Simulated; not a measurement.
**Run report: Cu⁵⁺, atomic calculation**

- system: the Cu⁵⁺ ion in the configuration [Ar] 3d5 4s1 (high spin).
- method: scalar-relativistic Kohn-Sham, PBE, spin-polarised, spherical densities, finite nucleus (the in-house radial solver)

## Input file
```
Z 29
configuration [Ar] 3d5 4s1
relativity scalar-relativistic
functional pbe,pbe
spin polarised
nucleus finite rms 3.8823 fm
c 137.035999084
```

Energies in input and log are in hartree, lengths in bohr (the nuclear radius in fm).

Hardware: 1 CPU thread, shared host.

## The program's output
```
1s      1   1.0000        -329.33150264
2s      1   1.0000         -43.31081503
2p      1   3.0000         -37.93623486
3s      1   1.0000          -8.19101152
3p      1   3.0000          -6.58458276
3d      1   5.0000          -3.99345814
4s      1   1.0000          -2.49915926
1s      2   1.0000        -329.32724356
2s      2   1.0000         -43.15594452
2p      2   3.0000         -37.81900717
3s      2   1.0000          -7.90100066
3p      2   3.0000          -6.29745792
3d      2   0.0000          -3.70076341
4s      2   0.0000          -2.34353475
Etot -1646.1699063603824
Ekin 1671.078248163152
Encl -3868.7247274295937
Eh 615.7771198279622
Exc -64.30054692190276
err 1.5875920659387897e-09
it 17
```

## Slater integrals of the outer shells (hartree)

| integral | value |
| --- | --- |
| F0(4s,4s) | 0.5217 |
| F0(4s,3d) | 0.6531 |
| G2(4s,3d) | 0.0672 |
| F0(4s,3p) | 0.6567 |
| G1(4s,3p) | 0.0549 |
| F0(4s,3s) | 0.6587 |
| G0(4s,3s) | 0.0405 |
| F0(3d,3d) | 1.2498 |
| F2(3d,3d) | 0.6046 |
| F4(3d,3d) | 0.3817 |
| F0(3d,3p) | 1.2615 |
| F2(3d,3p) | 0.6115 |
| G1(3d,3p) | 0.7409 |
| G3(3d,3p) | 0.4608 |

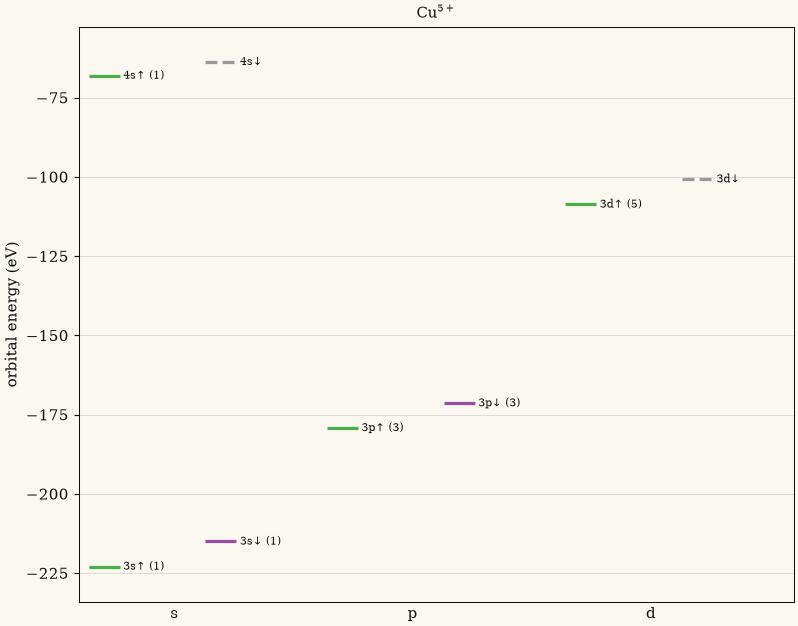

Fig. 1: The outer levels are drawn by angular momentum (occupations in brackets, up spins at the left of each column and down spins at the right, empty levels dashed). The highest occupied level is 4s up at −68.0 eV. From the top down the occupied levels run 4s up (−68.0 eV), 3d up (−108.7 eV), 3p down (−171.4 eV), 3p up (−179.2 eV), 3s down (−215.0 eV), 3s up (−222.9 eV). The lowest empty level drawn is 3d down at −100.7 eV. The largest exchange splitting (down less up) among the shells drawn in both spins is that of 3d, 7.96 eV. The order isn't aufbau: the empty 3d down level lies under the highest occupied one.

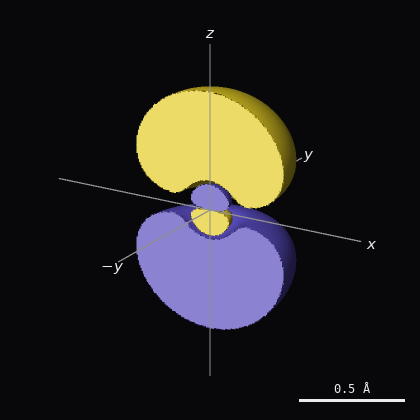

Fig. 2: One occupied orbital of down spin is shown. The surface of constant |ψ| that holds about 85 % of the electron is drawn, yellow where ψ is positive and blue where it is negative, with the half in front of the xz plane cut away and the cut face painted. The radial function comes from the spherical calculation and is multiplied by a real spherical harmonic; the overall sign is chosen so that the largest lobe of P(r) is positive; at the scalar-relativistic level it is the large component. It is 3p(z) of down spin. It has the nodal plane xy and 1 radial node, at r = 0.259 bohr. The outermost maximum of P² lies at 0.607 bohr, ⟨r⟩ = 0.707 bohr, 90 % of the charge lies within 1.08 bohr, and the eigenvalue is −171.4 eV, with 3 electrons in the shell for this spin.

## Summary

```tsv
quantity	value
outcome	converged
total energy	−1646.1699 hartree
kinetic energy	1671.0782 hartree
electron–nucleus energy	−3868.7247 hartree
Hartree energy	615.777120 hartree
exchange–correlation energy	−64.300547 hartree
radius at density 0.001 e/bohr³	2.86 bohr
SCF iterations	17
```

Run time: the run behind this took 0.2 s on one thread (processor not recorded).
